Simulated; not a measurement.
## Run report: SrHg$_{3}$, single-point calculation

SrHg$_{3}$ (8 atoms in the cell), computed with DFT LDA, scalar-relativistic, plane waves, PAW, no spin polarisation.

The structure derives from a Materials Project entry. Figures and captions count atoms from 1; the log counts them from 0 in places.

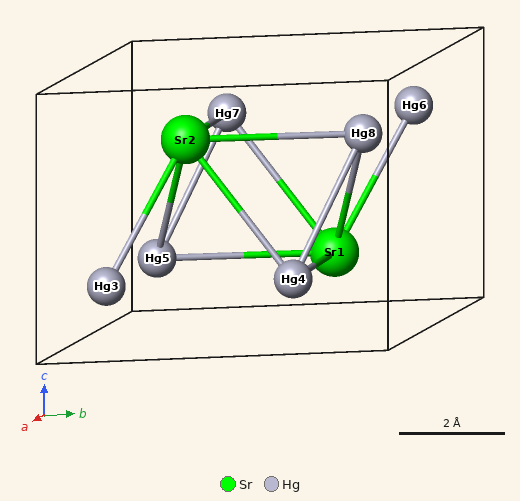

**Figure 1.** The structure as given in the input (ball-and-stick view of the cell of the calculation, seen slightly off an axis; atoms are numbered from 1 in the order of the input).

### Input
```yaml
crystal:
  lattice:
    - [6.9536600859, 0.0, 0.0]
    - [-3.476830043, 6.0220462837, 0.0]
    - [0.0, 0.0, 5.223194]
  atoms:
    - { symbol: Sr, position: [0.33333333, 0.66666667, 0.25] }
    - { symbol: Sr, position: [0.66666667, 0.33333333, 0.75] }
    - { symbol: Hg, position: [0.84385076, 0.15614924, 0.25] }
    - { symbol: Hg, position: [0.84385076, 0.68770152, 0.25] }
    - { symbol: Hg, position: [0.31229848, 0.15614924, 0.25] }
    - { symbol: Hg, position: [0.15614924, 0.84385076, 0.75] }
    - { symbol: Hg, position: [0.15614924, 0.31229848, 0.75] }
    - { symbol: Hg, position: [0.68770152, 0.84385076, 0.75] }
basis:
  ecutwfc: 420
  fft_grid_basis: typed
kpoints:
  mp_grid: { grid: [6, 6, 8] }
hamiltonian:
  xc: lda
  pseudopotentials: { kind: paw }
scf:
  occupations: { method: gaussian, width: 0.05 }
output:
  forces: true
  stress: true
  eigenvalues: true
  bader: true
  write_density: true
  volumetric_format: npy
```

Command:
```bash
dft run input.yaml --threads 2 --pin off --max-ram 4096MiB --backend cpu --events-out ev --progress --plain --runs-dir out
```

### Log
```
Engine: dft, aarch64-unknown-linux-gnu
Pseudopotentials: kind: paw
Pseudopotential: Sr, paw, valence charge 10, recommended cutoff 420 eV (normal), Sr.paw
Pseudopotential: Hg, paw, valence charge 20, recommended cutoff 420 eV (normal), Hg.paw
Functional definition: SPW92
  exchange = slater_x
  correlation = pw_c
Crystal: 8 atoms, lattice volume = 218.723 Å³
Basis set: ecut = 420 eV, 4283 PW (Γ)
Bands: 84, of which v1, the nominal top of the filled ones, is band 70 counted from 1 (69 counted from 0)
Symmetry: 24 space group operations
Space group: P63/mmc (ITA 194), of the structure as read, at distance tolerance 6.0e-5 Å
k-points: 35 of 288
Non-local potential: Sr, projectors of the file, l = 0: 3, l = 1: 2, l = 2: 2
Non-local potential: Hg, projectors of the file, l = 0: 3, l = 1: 2, l = 2: 2, l = 3: 1
PAW form: soft (Blöchl's): semilocal exchange-correlation on the pseudo side does not see the compensation charge
PAW frozen core: Sr, regenerated for the run's functional, and the local potential with it (the file was generated under x = pbe(κ = 0.804, μ = 0.2195149727645171), c = pbe(β = 0.06672455060314922))
PAW frozen core: Hg, regenerated for the run's functional, and the local potential with it (the file was generated under x = pbe(κ = 0.804, μ = 0.2195149727645171), c = pbe(β = 0.06672455060314922))
PAW one-centre angular grid: Sr, 110 points (default); XC on 64 Gauss nodes
PAW one-centre angular grid: Hg, 590 points (default); XC on 64 Gauss nodes
Initial density: superposition of atomic densities (neutral atoms: chi_scale 0, normalization atom), corrected by the library's trained network
Initial wavefunctions: pseudopotential atomic-orbital guess
Functional: x = slater, c = lda
SCF iter   1: F=—  HF=-88026.948918 eV  |F-HF|=—  |Δ(HF+E_count)|=         —  Δρ=5.03e-3  dr2=5.74e-2  ethr=1.77e-3  ⟨swp⟩=7.9  Hψ=12583  notcnv=0  defer=46
preconditioner: auto → Kerker (q_TF=auto, 2.533 Å⁻¹)  [metal: Δε(μ)=0.006 eV  Ē_g=10.802 eV  σ=0.050 eV  W_gap=0.07  n_scr=58 (ndim 8)  ℏωp=23.6 eV  f_vac=0.000  D(μ)=6.09/eV (n_scr^D=44)]
SCF iter   2: F=—  HF=-88026.939544 eV  |F-HF|=—  |Δ(HF+E_count)|=   9.37e-3  Δρ=2.60e-3  dr2=1.67e-2  ethr=4.10e-5  ⟨swp⟩=2.2  Hψ=4671  notcnv=0  defer=102
SCF iter   3: F=—  HF=-88026.934643 eV  |F-HF|=—  |Δ(HF+E_count)|=   4.90e-3  Δρ=5.32e-4  dr2=2.56e-3  ethr=1.19e-5  ⟨swp⟩=2.1  Hψ=4013  notcnv=0  defer=102
SCF iter   4: F=—  HF=-88026.934041 eV  |F-HF|=—  |Δ(HF+E_count)|=   6.02e-4  Δρ=2.02e-4  dr2=3.26e-4  ethr=1.83e-6  ⟨swp⟩=2.0  Hψ=3012  notcnv=0  defer=102
SCF iter   5: F=—  HF=-88026.933968 eV  |F-HF|=—  |Δ(HF+E_count)|=   7.27e-5  Δρ=6.60e-5  dr2=3.86e-5  ethr=2.33e-7  ⟨swp⟩=2.0  Hψ=2995  notcnv=0  defer=102
SCF iter   6: F=—  HF=-88026.934124 eV  |F-HF|=—  |Δ(HF+E_count)|=   1.56e-4  Δρ=1.74e-5  dr2=1.24e-6  ethr=2.75e-8  ⟨swp⟩=2.1  Hψ=3884  notcnv=0  defer=102
SCF iter   7: F=—  HF=-88026.934124 eV  |F-HF|=—  |Δ(HF+E_count)|=   2.13e-7  Δρ=5.64e-6  dr2=2.05e-7  ethr=8.84e-10  ⟨swp⟩=2.0  Hψ=4175  notcnv=0  defer=102
SCF iter   8: F=-88026.934124 eV  HF=-88026.934124 eV  |F-HF|=1.17e-8  |Δ(HF+E_count)|=   5.43e-8  Δρ=2.29e-6  dr2=1.87e-8  ethr=7.14e-11  ⟨swp⟩=11.2  Hψ=13670  notcnv=0
SCF 1 converged in 8 iterations: F = -88026.934124 eV  dr2 = 1.87e-8
  greatest PAW one-centre occupation: 1.000 electrons in one spin orbital (limit 2), on the Hg atom at site 7 (counted from 0), in its partial waves of l = 0
SCF converged after 8 iterations
Free energy (F): -88026.934124 eV
Harris-Foulkes:  -88026.934124 eV  (|F-HF|=1.17e-8)
Internal energy: -88026.926507 eV  (E = F + TS)
E sigma→0 (E₀):  -88026.930316 eV
Entropy (-TS):   -0.007617 eV (-0.952 meV/atom)
Fermi energy:    12.151339 eV
--- Per-component energies (eV) ---
  E_band       = -2810.193043
  E_kinetic    = 4116.278838
  E_local      = -19089.750471  (includes V_loc(G=0)·N_el)
  E_nonlocal   = 888.741305
  E_hartree    = 7973.769048
  E_xc         = -1658.090540
  E_vxc        = -1897.063181  (∫ρ·V_xc dr)
  E_paw        = -63124.890621  (= ΣΔE_a)
  E_vpaw       = -2775.952308  (= ΣTr[D̂ρ^β])
  E_aug_tail   = 0.005101  (compensation charges beyond the density's cutoff)
  E_ewald      = -17137.033994
  E_core_change = 4.044827  (= ΣΔE_core)
  E_smearing   = -0.007617  (= −TS)
  E_closure    = -0.000000  (closes the sum)
  Σ components = -88026.934124   (vs F -88026.934124, Δ=0.00e0)
--- Forces (eV/Å), atoms counted from 1 ---
  atom   1  Sr     0.00000000     0.00000000     0.00000000
  atom   2  Sr    -0.00000000    -0.00000000     0.00000000
  atom   3  Hg     0.12152651    -0.07016336     0.00000000
  atom   4  Hg    -0.00000000     0.14032672     0.00000000
  atom   5  Hg    -0.12152651    -0.07016336     0.00000000
  atom   6  Hg    -0.12152651     0.07016336     0.00000000
  atom   7  Hg     0.00000000    -0.14032672     0.00000000
  atom   8  Hg     0.12152651     0.07016336     0.00000000
  max |Σ_I F_I| component: 5.55e-17 eV/Å
--- Stress (GPa, compression-positive) ---
       -3.756290      -0.000000       0.000000
       -0.000000      -3.756290       0.000000
        0.000000       0.000000      -4.796290
  P = ⅓ Tr σ = -4.1030 GPa (-41.030 kbar)
--- Band table (eV; the first three rows and the last of 35) ---
  k-point 0: bands = ["-103.2010", "-103.2006", "-103.2006", "-103.2003", "-103.2002", "-103.2002", "-51.4924", "-51.4881", "-51.4881", "-51.4861", "-51.4855", "-51.4855", "-51.4846", "-51.4846", "-51.4772", "-51.4743", "-51.4737", "-51.4737", "-51.4695", "-51.4688", "-51.4617", "-51.4617", "-51.4603", "-51.4603", "-23.6138", "-23.6105", "-5.6984", "-5.6984", "-5.6908", "-5.6634", "-5.6634", "-5.6619", "3.8242", "4.3857", "4.3857", "4.3865", "4.3881", "4.4072", "4.5062", "4.5062", "4.6522", "4.6522", "4.6565", "4.7012", "4.9139", "4.9139", "5.1349", "5.1349", "5.1801", "5.2676", "5.2676", "5.3313", "5.3313", "5.3558", "5.4276", "5.4276", "5.5010", "5.5010", "5.6811", "5.6915", "5.6915", "5.7924", "5.9386", "8.1449", "8.1449", "9.1348", "9.6105", "9.6105", "10.1152", "11.4094", "12.8773", "13.8354", "13.8354", "14.3710", "14.3710", "14.5251", "14.5251", "15.2432", "15.2432", "16.1392", "16.1392", "16.1663", "16.7405", "16.7587"]
  k-point 1: bands = ["-103.2010", "-103.2006", "-103.2006", "-103.2003", "-103.2002", "-103.2002", "-51.4917", "-51.4897", "-51.4897", "-51.4858", "-51.4854", "-51.4854", "-51.4834", "-51.4834", "-51.4776", "-51.4748", "-51.4735", "-51.4735", "-51.4696", "-51.4690", "-51.4616", "-51.4616", "-51.4603", "-51.4603", "-23.6136", "-23.6106", "-5.6967", "-5.6967", "-5.6925", "-5.6660", "-5.6642", "-5.6642", "3.9244", "4.3442", "4.4074", "4.4085", "4.4085", "4.4147", "4.4147", "4.4343", "4.6970", "4.7232", "4.7232", "4.7536", "4.8761", "4.8761", "5.0817", "5.2020", "5.2020", "5.2619", "5.2619", "5.3053", "5.3053", "5.3893", "5.4109", "5.4109", "5.4483", "5.4483", "5.6819", "5.7782", "5.7782", "5.7888", "5.8829", "8.2061", "8.2061", "8.7464", "9.6583", "9.6583", "10.2589", "11.2630", "12.9329", "12.9329", "13.5136", "13.8183", "13.8183", "15.3010", "15.3010", "15.9908", "15.9908", "16.1550", "16.1550", "16.2004", "16.6991", "16.9147"]
  k-point 2: bands = ["-103.2009", "-103.2006", "-103.2006", "-103.2004", "-103.2003", "-103.2003", "-51.4912", "-51.4912", "-51.4895", "-51.4874", "-51.4874", "-51.4848", "-51.4803", "-51.4803", "-51.4785", "-51.4764", "-51.4732", "-51.4732", "-51.4697", "-51.4695", "-51.4615", "-51.4615", "-51.4605", "-51.4605", "-23.6131", "-23.6108", "-5.6962", "-5.6917", "-5.6917", "-5.6763", "-5.6668", "-5.6668", "4.1710", "4.2994", "4.3321", "4.3321", "4.4715", "4.4715", "4.4796", "4.4952", "4.7553", "4.7553", "4.7557", "4.7557", "4.8149", "4.8522", "4.9055", "5.2050", "5.2050", "5.2322", "5.2322", "5.3755", "5.3755", "5.3881", "5.3881", "5.4177", "5.4939", "5.4939", "5.6584", "5.7559", "5.7784", "5.8630", "5.8630", "7.8415", "8.3994", "8.3994", "9.7363", "9.7363", "10.6480", "11.3406", "12.0185", "12.0185", "12.9607", "12.9607", "14.3621", "16.1929", "16.1929", "16.2648", "16.2873", "16.2873", "16.6872", "16.7536", "16.7536", "16.8146"]
  k-point 34: bands = ["-103.2006", "-103.2006", "-103.2004", "-103.2004", "-103.2004", "-103.2004", "-51.4909", "-51.4909", "-51.4906", "-51.4906", "-51.4825", "-51.4825", "-51.4821", "-51.4821", "-51.4751", "-51.4751", "-51.4748", "-51.4748", "-51.4687", "-51.4687", "-51.4624", "-51.4624", "-51.4611", "-51.4611", "-23.6117", "-23.6117", "-5.7148", "-5.7148", "-5.6850", "-5.6850", "-5.6652", "-5.6652", "4.4706", "4.4706", "4.4802", "4.4802", "4.5004", "4.5004", "4.7441", "4.7441", "4.8282", "4.8282", "4.8846", "4.8846", "5.0763", "5.0763", "5.0979", "5.0979", "5.1509", "5.1509", "5.1651", "5.1651", "5.3577", "5.3577", "5.3741", "5.3741", "5.4210", "5.4210", "5.5819", "5.5819", "5.7676", "5.7676", "6.6294", "6.6294", "7.8615", "7.8615", "8.1320", "8.1320", "12.2698", "12.2698", "12.5664", "12.5664", "12.8152", "12.8152", "15.2811", "15.2811", "15.5414", "15.5414", "15.9464", "15.9464", "16.4534", "16.4534", "17.7049", "17.7049"]
--- Bader charges: 8 sites ---
  site symbol  charge [e]  shift [e]
     0     Sr      1.3479     0.0000
     1     Sr      1.3479     0.0000
     2     Hg     -0.4493     0.0000
     3     Hg     -0.4493     0.0000
     4     Hg     -0.4493     0.0000
     5     Hg     -0.4493     0.0000
     6     Hg     -0.4493     0.0000
     7     Hg     -0.4493     0.0000
  estimated error of the sums over rays = 2.5e-4 e
```

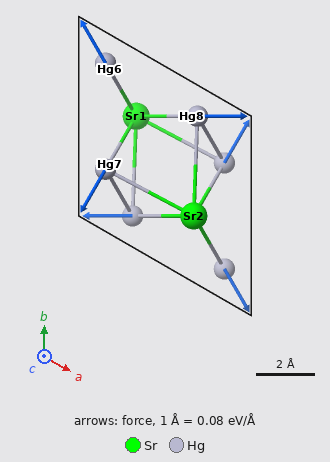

**Figure 2.** Forces on the atoms as blue arrows (ball-and-stick view of the cell of the calculation, along the c axis; atoms are numbered from 1 in the order of the input). The largest act on all 6 Hg atoms (0.14 eV/Å). The geometry is not a stationary point of this energy.

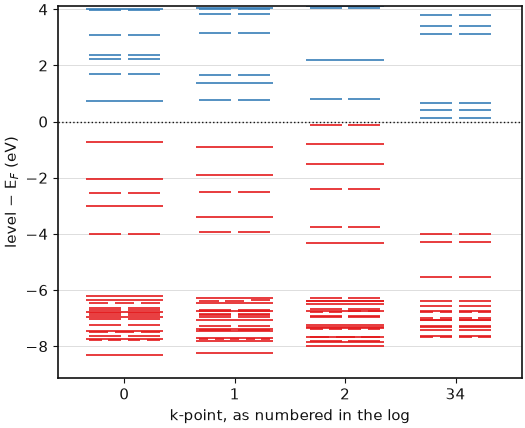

**Figure 3.** Kohn–Sham levels near the Fermi level (dotted) at the few k-points that the log prints; levels within 0.02 eV of each other stand side by side. The system is metallic on the full mesh.

### Summary

```tsv
quantity	value
outcome	converged
space group (tolerance 0.01 Å)	P6₃/mmc (194)
electrons treated	140
free energy	−88026.9341 eV
Fermi energy	12.151 eV
gap on the k-point mesh	none (metallic)
pressure	−4.10 GPa
largest force (length of the vector)	0.140 eV/Å
hardware	2 threads of Arm Neoverse N1, 98 GiB of memory available, shared host
wall time	57 s (CPU time 1.9 min)
peak memory	0.74 GiB
```

### Remarks

Spin–orbit coupling is left out, which matters for Hg.
